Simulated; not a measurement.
**Single-point calculation, with input and output: C$_{3}$H$_{9}$NO**

The run: single-point calculation of C$_{3}$H$_{9}$NO. Method and program: RKS r2SCAN0-D4/def2-TZVPP.

The geometry comes from this level: PBE0-D4/def2-TZVP.

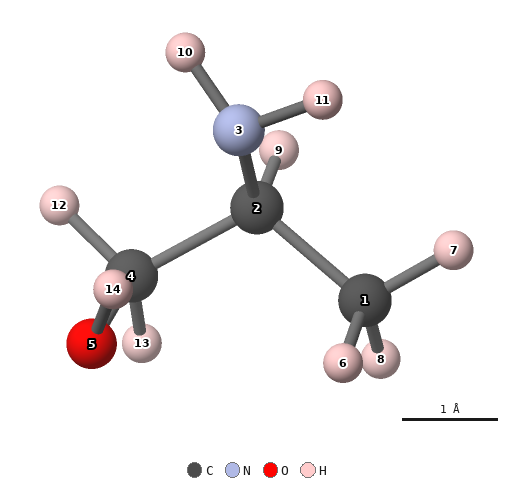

Figure 1. The structure (ball-and-stick view, seen at a tilt; atoms are numbered from 1 in the order of the input).

### Input
```yaml
crystal:
  periodic: [false, false, false]
  atoms:
    - {symbol: C, position_ang: [-1.370367, 0.496006, 0.066625]}
    - {symbol: C, position_ang: [-0.201604, -0.445598, -0.150087]}
    - {symbol: N, position_ang: [0.361249, -0.823867, 1.145071]}
    - {symbol: C, position_ang: [0.922523, 0.218092, -0.939682]}
    - {symbol: O, position_ang: [1.494140, 1.277711, -0.218783]}
    - {symbol: H, position_ang: [-1.041570, 1.400112, 0.582306]}
    - {symbol: H, position_ang: [-2.152997, 0.019919, 0.664068]}
    - {symbol: H, position_ang: [-1.810343, 0.787662, -0.888923]}
    - {symbol: H, position_ang: [-0.550803, -1.314991, -0.728584]}
    - {symbol: H, position_ang: [0.963920, -1.633352, 1.060848]}
    - {symbol: H, position_ang: [-0.365794, -1.051043, 1.810284]}
    - {symbol: H, position_ang: [1.681371, -0.541349, -1.189497]}
    - {symbol: H, position_ang: [0.537814, 0.618706, -1.881574]}
    - {symbol: H, position_ang: [1.519561, 0.962893, 0.696827]}
basis:
  gaussian: {orbitals: def2-TZVPP}
hamiltonian: {xc: {name: r2SCAN0}, dispersion: d4}
output: {orbitals: {seedname: orbitals}}
```

Launch command:
```bash
dft run in.yaml --threads 4 --pin off --events-out ev --progress --plain --max-ram 10444MiB
```

### What the program printed
```
Functional definition: r2SCAN0
  name "r2SCAN0"
  cite "Bursch, Neugebauer, Ehlert & Grimme, J. Chem. Phys. 156, 134105 (2022) doi:10.1063/5.0086040"
  cite "Furness, Kaplan, Ning, Perdew & Sun, J. Phys. Chem. Lett. 11, 8208 (2020) doi:10.1021/acs.jpclett.0c02405"
  cite "Furness, Kaplan, Ning, Perdew & Sun, J. Phys. Chem. Lett. 11, 9248 (2020) doi:10.1021/acs.jpclett.0c03077"
  parent r2scan
  parameter a = 0.25
  parameter k0 = 0.174
  parameter k1 = 0.065
  parameter a1 = 4.9479
  exchange = (1 - a)*r2scan_x(k0 = k0, k1 = k1, a1 = a1) + a*exact_x
  correlation = r2scan_c
1377 factors; their error is unknown
mean field evaluation 1: about -6782.9859 eV, gradient 7.0e1 eV
mean field evaluation 2: about -6779.0304 eV, gradient 8.3e1 eV
mean field evaluation 4: about -6793.0208 eV, gradient 2.8e0 eV
mean field evaluation 8: about -6793.0384 eV, gradient 8.1e-2 eV
mean field evaluation 16: about -6793.0261 eV, gradient 3.6e-5 eV
mean field -6793.02614556 eV, -249.6391063707 hartree, gradient 3.5e-5 eV, S^2 0.000000; 0 other end points of the search recorded, 0 dependent functions left out
reference -6793.02615495 eV, -249.6391067160 hartree; 21, 21 occupied and 260, 260 virtual orbitals, 1377 factors
Total energy: -6793.09846260 eV, -249.6417639729 hartree
```

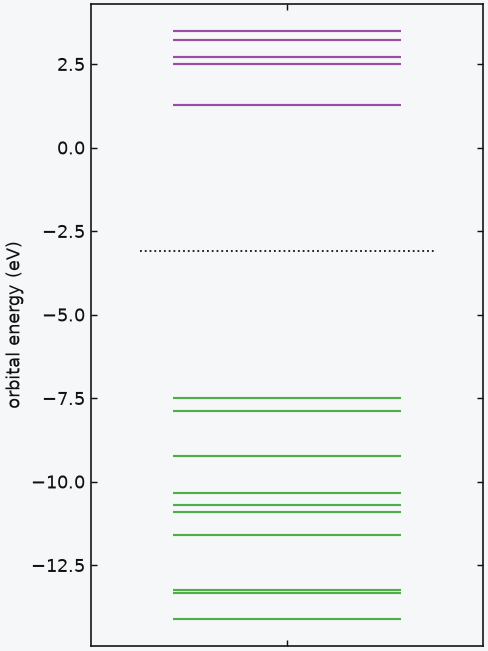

Figure 2. Orbital energies near the frontier; the dotted line parts filled from empty levels, and levels within 0.02 eV of each other stand side by side. Highest filled −7.49 eV, lowest empty 1.29 eV, 8.78 eV apart.

### Summary

- outcome: converged
- total energy: −6793.0985 eV
- mean-field energy: −6793.0262 eV
- dispersion energy: −0.0723 eV
- SCF solution under orbital rotations: stable
- HOMO: −7.49 eV
- LUMO: 1.29 eV
- hardware: 4 threads of Arm Neoverse V2, 23 GiB of memory available, shared host
- wall time: 6 s (CPU time 21 s)
- peak memory: 0.68 GiB
